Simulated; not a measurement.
# GeH₄ (singlet): correlated methods under varied settings at a displaced geometry (v1)

What do other methods and options give for GeH₄ (singlet) at this geometry, and how long do they take?

Method: the settings change from run to run; program: unnamed code, Gaussian basis.

11 further runs of the same task are left out: 4 that didn't finish, 7 set aside as unsound or not needed.

### 1 The system

The geometry is a PBE0/def2-TZVP stationary point (not a proven minimum) with its atoms shifted at random (size 0.040 Å). No spin-orbit coupling is included. The filled d shell of Ge may be among the frozen orbitals whatever the setting's name suggests; the logs give the count.

5 atoms, charge 0, spin multiplicity 1.

Atoms are counted from 1 here; the program's logs count them from 0.

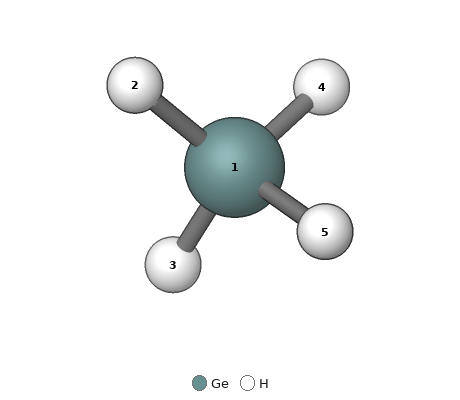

The structure; germanium teal, hydrogen white; atoms are numbered from 1 in the order of the file.

### 2 CASCI(4,3)/6-31G

Contents of in.yaml:

```yaml
crystal:
  periodic: [false, false, false]
  atoms:
    - {symbol: Ge, position_ang: [0.001412, -0.000051, 0.002160]}
    - {symbol: H, position_ang: [0.884902, 0.871005, 0.877054]}
    - {symbol: H, position_ang: [-0.839344, -0.840905, 0.834055]}
    - {symbol: H, position_ang: [-0.938059, 0.864815, -0.911027]}
    - {symbol: H, position_ang: [0.790768, -0.891210, -0.955777]}
basis:
  gaussian: {orbitals: 6-31G, fitting: {mean_field: def2-universal-jkfit}}
correlation: {active_space: {window: {electrons: 4, orbitals: 3}, fixed_orbitals: true}}
accuracy: high
scf: {lower_state_search: full}
```

The run is started by

```sh
$ dft run in.yaml --threads 1 --pin off --events-out ev --progress --plain --max-ram 2393MiB
```

Standard output:

```text
Functional definition: HF
  name "HF"
  cite "Fock, Z. Phys. 61, 126 (1930) doi:10.1007/BF01340294"
  parent pbe
  exchange = exact_x
  correlation = 0
338 factors; integrals over basis functions are off by at most 8.9e-2 eV
mean field evaluation 1: about -56526.1892 eV, gradient 8.6e0 eV
mean field evaluation 2: about -56526.4841 eV, gradient 2.8e0 eV
mean field evaluation 4: about -56526.5063 eV, gradient 7.7e-2 eV
mean field -56526.50635092 eV, -2077.3107933541 hartree, gradient 5.8e-9 eV, S^2 0.000000; 0 other end points of the search recorded, 0 dependent functions left out
reference -56526.50635092 eV, -2077.3107933541 hartree; 18, 18 occupied and 19, 19 virtual orbitals, 338 factors
state -56526.54465769 eV, -2077.3122011019 hartree
Total energy: -56526.54465769 eV, -2077.3122011019 hartree
```

Wall time 0.09 s (1 thread of Intel Xeon 6975P-C, shared host).

From the report: 9 determinants; active occupations 2.00, 2.00, 0.00.

### 3 BCCD(T) on RHF/def2-SVP

Changes to in.yaml since step 2:

```diff
@@ -9,5 +9,6 @@
 basis:
-  gaussian: {orbitals: 6-31G, fitting: {mean_field: def2-universal-jkfit}}
-correlation: {active_space: {window: {electrons: 4, orbitals: 3}, fixed_orbitals: true}}
-accuracy: high
-scf: {lower_state_search: full}
+  gaussian: {orbitals: def2-SVP}
+magnetization: {spin_polarized: false}
+correlation: {method: bccd_t, electrons: outside_noble_gas, diis_vectors: 2}
+scf: {omitted_lower_state_checks: [cluster_reference]}
+output: {forces: true}
```

The command is unchanged.

Standard output:

```text
Functional definition: HF
  name "HF"
  cite "Fock, Z. Phys. 61, 126 (1930) doi:10.1007/BF01340294"
  parent pbe
  exchange = exact_x
  correlation = 0
these checks for a lower state are left out or cut short: cluster_reference
522 factors; integrals over basis functions are off by at most 1.1e-3 eV
mean field evaluation 1: about -56528.7340 eV, gradient 9.9e0 eV
mean field evaluation 2: about -56528.7346 eV, gradient 9.9e0 eV
mean field evaluation 4: about -56529.2009 eV, gradient 1.7e0 eV
mean field evaluation 8: about -56529.2054 eV, gradient 3.4e-6 eV
mean field -56529.20535609 eV, -2077.4099799647 hartree, gradient 1.3e-6 eV, S^2 0.000000; 0 other end points of the search recorded, 0 dependent functions left out
14 core orbitals not correlated: weight in the atoms' cores, before any rotation towards them, 0.999 or more for the frozen orbitals, at most 0.000 for the correlated occupied ones
reference -56529.20535609 eV, -2077.4099799647 hartree; 4, 4 occupied and 34, 34 virtual orbitals, 522 factors
second order -3.07215999 eV of doubles, -0.00000000 eV of singles
cycle   1  -3.65803881 eV  change   -5.9e-1 eV  update   5.3e-2
cycle   2  -3.85838613 eV  change   -2.0e-1 eV  update   1.8e-2
cycle   3  -3.86043091 eV  change   -2.0e-3 eV  update   3.8e-3
cycle   4  -3.85928068 eV  change    1.2e-3 eV  update   9.8e-4
cycle   5  -3.85897175 eV  change    3.1e-4 eV  update   2.9e-4
cycle   6  -3.85886642 eV  change    1.1e-4 eV  update   8.3e-5
cycle   7  -3.85878345 eV  change    8.3e-5 eV  update   2.9e-5
cycle   8  -3.85877026 eV  change    1.3e-5 eV  update   9.5e-6
cycle   9  -3.85876335 eV  change    6.9e-6 eV  update   4.1e-6
cycle  10  -3.85876290 eV  change    4.5e-7 eV  update   1.3e-6
perturbative correction -0.06839890 eV, -0.0025136131 hartree
the calculation of the forces begins
Total energy: -56533.13251789 eV, -2077.5543004989 hartree
Atom 0 at     0.001412    -0.000051     0.002160 Å, force     0.187347     1.066073    -1.566304 eV/Å
Atom 1 at     0.884902     0.871005     0.877054 Å, force     0.272264     0.220607     0.111552 eV/Å
Atom 2 at    -0.839344    -0.840905     0.834055 Å, force    -1.065554    -1.091764     1.142539 eV/Å
Atom 3 at    -0.938059     0.864815    -0.911027 Å, force     0.308016    -0.101266     0.346654 eV/Å
Atom 4 at     0.790768    -0.891210    -0.955777 Å, force     0.297927    -0.093650    -0.034440 eV/Å
Dipole moment:     0.021932    -0.007780     0.042620 e Å
Checks for a lower state left out: cluster_reference
```

Run time: 0.87 s. Hardware: 1 thread of Intel Xeon 6975P-C, shared host.

From the report: correlation -3.9272 eV; largest double amplitude 0.04.

### 4 CCSD on RHF/cc-pVDZ

Changes to in.yaml since step 3:

```diff
@@ -9,6 +9,4 @@
 basis:
-  gaussian: {orbitals: def2-SVP}
+  gaussian: {orbitals: cc-pVDZ}
 magnetization: {spin_polarized: false}
-correlation: {method: bccd_t, electrons: outside_noble_gas, diis_vectors: 2}
-scf: {omitted_lower_state_checks: [cluster_reference]}
-output: {forces: true}
+correlation: {method: ccsd, electrons: outside_noble_gas}
```

The command is unchanged.

Standard output:

```text
Functional definition: HF
  name "HF"
  cite "Fock, Z. Phys. 61, 126 (1930) doi:10.1007/BF01340294"
  parent pbe
  exchange = exact_x
  correlation = 0
497 factors; integrals over basis functions are off by at most 9.5e-4 eV
mean field evaluation 1: about -56534.9899 eV, gradient 9.0e0 eV
mean field evaluation 2: about -56534.9926 eV, gradient 9.1e0 eV
mean field evaluation 4: about -56535.4513 eV, gradient 4.2e-1 eV
mean field evaluation 8: about -56535.4520 eV, gradient 2.5e-6 eV
mean field -56535.45199872 eV, -2077.6395398471 hartree, gradient 2.7e-6 eV, S^2 0.000000; 0 other end points of the search recorded, 0 dependent functions left out
14 core orbitals not correlated: weight in the atoms' cores, before any rotation towards them, 0.999 or more for the frozen orbitals, at most 0.000 for the correlated occupied ones
reference -56535.45199872 eV, -2077.6395398471 hartree; 4, 4 occupied and 29, 29 virtual orbitals, 497 factors
second order -3.06033092 eV of doubles, -0.00000000 eV of singles
cycle   1  -3.65633065 eV  change   -6.0e-1 eV  update   5.4e-2
cycle   2  -3.86631684 eV  change   -2.1e-1 eV  update   1.8e-2
cycle   3  -3.86997500 eV  change   -3.7e-3 eV  update   3.7e-3
cycle   4  -3.86938884 eV  change    5.9e-4 eV  update   9.7e-4
cycle   5  -3.86917127 eV  change    2.2e-4 eV  update   2.8e-4
cycle   6  -3.86911988 eV  change    5.1e-5 eV  update   5.1e-5
cycle   7  -3.86913979 eV  change   -2.0e-5 eV  update   8.8e-6
cycle   8  -3.86913900 eV  change    7.9e-7 eV  update   2.4e-6
Total energy: -56539.32113772 eV, -2077.7817280828 hartree
```

Wall time 0.39 s (1 thread of Intel Xeon 6975P-C, shared host).

From the report: correlation -3.8691 eV; T1 0.009; largest double amplitude 0.04.

### 5 HF/6-31G*

Changes to in.yaml since step 4:

```diff
@@ -9,4 +9,5 @@
 basis:
-  gaussian: {orbitals: cc-pVDZ}
-magnetization: {spin_polarized: false}
-correlation: {method: ccsd, electrons: outside_noble_gas}
+  gaussian: {orbitals: "6-31G*", fitting: {mean_field: def2-universal-jkfit}, point_charges: [{charge: -0.50, position_ang: [4.311, -0.710, 0.343]}]}
+magnetization: {spin_polarized: true, initial_magnetization: 0}
+hamiltonian: {xc: hf}
+output: {forces: true, orbitals: {seedname: orbitals}}
```

Launched as before.

Standard output:

```text
Functional definition: HF
  name "HF"
  cite "Fock, Z. Phys. 61, 126 (1930) doi:10.1007/BF01340294"
  parent pbe
  exchange = exact_x
  correlation = 0
338 factors; integrals over basis functions are off by at most 8.9e-2 eV
mean field evaluation 1: about -56527.9119 eV, gradient 6.4e0 eV
mean field evaluation 2: about -56528.2842 eV, gradient 2.1e0 eV
mean field evaluation 4: about -56528.3167 eV, gradient 8.8e-2 eV
mean field -56528.31677338 eV, -2077.3773251523 hartree, gradient 8.7e-5 eV, S^2 0.000000; 0 other end points of the search recorded, 0 dependent functions left out
the calculation of the forces begins
reference -56528.31677338 eV, -2077.3773251523 hartree; 18, 18 occupied and 25, 25 virtual orbitals, 338 factors
Total energy: -56528.31677338 eV, -2077.3773251523 hartree
Atom 0 at     0.001412    -0.000051     0.002160 Å, force     0.563764     1.002226    -1.610338 eV/Å
Atom 1 at     0.884902     0.871005     0.877054 Å, force     0.161697     0.199893     0.054494 eV/Å
Atom 2 at    -0.839344    -0.840905     0.834055 Å, force    -1.152398    -1.094988     1.162811 eV/Å
Atom 3 at    -0.938059     0.864815    -0.911027 Å, force     0.245715    -0.078829     0.367845 eV/Å
Atom 4 at     0.790768    -0.891210    -0.955777 Å, force     0.200500    -0.030695     0.020937 eV/Å
Dipole moment:     0.108202    -0.025823     0.058840 e Å
```

Wall time 0.18 s (1 thread of Intel Xeon 6975P-C, shared host).

From the report: ⟨S²⟩ of the determinant 0.000 (pure singlet: 0.00).

### 6 CISD/6-31G*

Contents of in.yaml:

```yaml
crystal:
  periodic: [false, false, false]
  atoms:
    - {symbol: Ge, position_ang: [0.001412, -0.000051, 0.002160]}
    - {symbol: H, position_ang: [0.884902, 0.871005, 0.877054]}
    - {symbol: H, position_ang: [-0.839344, -0.840905, 0.834055]}
    - {symbol: H, position_ang: [-0.938059, 0.864815, -0.911027]}
    - {symbol: H, position_ang: [0.790768, -0.891210, -0.955777]}
basis:
  gaussian: {orbitals: "6-31G*"}
correlation: {active_space: {ras: {orbitals: [4, 0, 25], electrons: 8, max_holes: 2, max_particles: 2}, fixed_orbitals: true}}
scf: {lower_state_search: light}
output: {forces: true}
```

Same command.

Standard output:

```text
Functional definition: HF
  name "HF"
  cite "Fock, Z. Phys. 61, 126 (1930) doi:10.1007/BF01340294"
  parent pbe
  exchange = exact_x
  correlation = 0
438 factors; integrals over basis functions are off by at most 2.7e-4 eV
mean field evaluation 1: about -56527.8909 eV, gradient 9.0e0 eV
mean field evaluation 2: about -56527.8911 eV, gradient 9.0e0 eV
mean field evaluation 4: about -56528.2890 eV, gradient 1.6e0 eV
mean field evaluation 8: about -56528.2924 eV, gradient 2.5e-6 eV
mean field -56528.29243874 eV, -2077.3764308708 hartree, gradient 4.8e-7 eV, S^2 0.000000; 0 other end points of the search recorded, 0 dependent functions left out
reference -56528.29243874 eV, -2077.3764308708 hartree; 18, 18 occupied and 25, 25 virtual orbitals, 438 factors
state -56531.12169524 eV, -2077.4804041296 hartree
the calculation of the forces begins
Total energy: -56531.12169524 eV, -2077.4804041296 hartree
Atom 0 at     0.001412    -0.000051     0.002160 Å, force     0.206829     1.084567    -1.563303 eV/Å
Atom 1 at     0.884902     0.871005     0.877054 Å, force     0.390134     0.337045     0.228328 eV/Å
Atom 2 at    -0.839344    -0.840905     0.834055 Å, force    -1.186927    -1.212086     1.257395 eV/Å
Atom 3 at    -0.938059     0.864815    -0.911027 Å, force     0.191711     0.001558     0.236255 eV/Å
Atom 4 at     0.790768    -0.891210    -0.955777 Å, force     0.398253    -0.211085    -0.158675 eV/Å
Dipole moment:     0.018767    -0.010039     0.041323 e Å
```

Wall time 0.75 s (1 thread of Intel Xeon 6975P-C, shared host).

From the report: 13,801 determinants.

### 7 NEVPT4(SD)(4,7)/6-31G

Changes to in.yaml since step 6:

```diff
@@ -9,5 +9,4 @@
 basis:
-  gaussian: {orbitals: "6-31G*"}
-correlation: {active_space: {ras: {orbitals: [4, 0, 25], electrons: 8, max_holes: 2, max_particles: 2}, fixed_orbitals: true}}
+  gaussian: {orbitals: 6-31G}
+correlation: {method: fic_nevpt4_sd, electrons: outside_noble_gas, active_space: {window: {electrons: 4, orbitals: 7}}}
 scf: {lower_state_search: light}
-output: {forces: true}
```

Same command.

Standard output:

```text
Functional definition: HF
  name "HF"
  cite "Fock, Z. Phys. 61, 126 (1930) doi:10.1007/BF01340294"
  parent pbe
  exchange = exact_x
  correlation = 0
378 factors; integrals over basis functions are off by at most 4.1e-4 eV
mean field evaluation 1: about -56526.1879 eV, gradient 8.6e0 eV
mean field evaluation 2: about -56526.1901 eV, gradient 8.6e0 eV
mean field evaluation 4: about -56526.5048 eV, gradient 1.3e0 eV
mean field evaluation 8: about -56526.5080 eV, gradient 3.5e-7 eV
mean field -56526.50801201 eV, -2077.3108543982 hartree, gradient 2.2e-6 eV, S^2 0.000000; 0 other end points of the search recorded, 0 dependent functions left out
reference -56526.50801201 eV, -2077.3108543982 hartree; 18, 18 occupied and 19, 19 virtual orbitals, 378 factors
state -56527.50884442 eV, -2077.3476343109 hartree
state -56527.50884442 eV, -2077.3476343109 hartree; corrected -56528.77521397 eV, -2077.3941725335 hartree
state -56527.50479352 eV, -2077.3474854428 hartree
state -56527.50479352 eV, -2077.3474854428 hartree; corrected -56528.77486836 eV, -2077.3941598326 hartree
state -56527.50884442 eV, -2077.3476343109 hartree; corrected -56528.77521397 eV, -2077.3941725335 hartree
the orbitals are reached from a further start. From the first start the search ends at -56527.50478524 eV, -2077.3474851387 hartree
Total energy: -56528.77521397 eV, -2077.3941725335 hartree
```

Wall time 2.7 s (1 thread of Intel Xeon 6975P-C, shared host).

From the report: 441 determinants; active occupations 1.98, 1.97, 0.03, 0.02, 0.00, 0.00, 0.00.

### 8 The runs in one table

| level | correlated | functions | energy (eV) | time |
| --- | --- | --- | --- | --- |
| CASCI(4,3)/6-31G |  | 37 | -56526.5447 | 0.09 s |
| BCCD(T) on RHF/def2-SVP | outside noble gas | 52 | -56533.1325 | 0.87 s |
| CCSD on RHF/cc-pVDZ | outside noble gas | 47 | -56539.3211 | 0.39 s |
| HF/6-31G* (beside a point charge) |  | 43 | -56528.3168 | 0.18 s |
| CISD/6-31G* | outside noble gas | 43 | -56531.1217 | 0.75 s |
| NEVPT4(SD)(4,7)/6-31G | outside noble gas | 37 | -56528.7752 | 2.7 s |

### 9 What came out

```
quantity                         value
    runs                             6
quickest      CASCI(4,3)/6-31G, 0.09 s
 slowest  NEVPT4(SD)(4,7)/6-31G, 2.7 s
```

In words: Total energies in different bases, with other cores or another treatment of relativity can't be set against each other. NEVPT4(SD)(4,7)/6-31G took 30 times as long as CASCI(4,3)/6-31G; the jobs differ in more than the method.
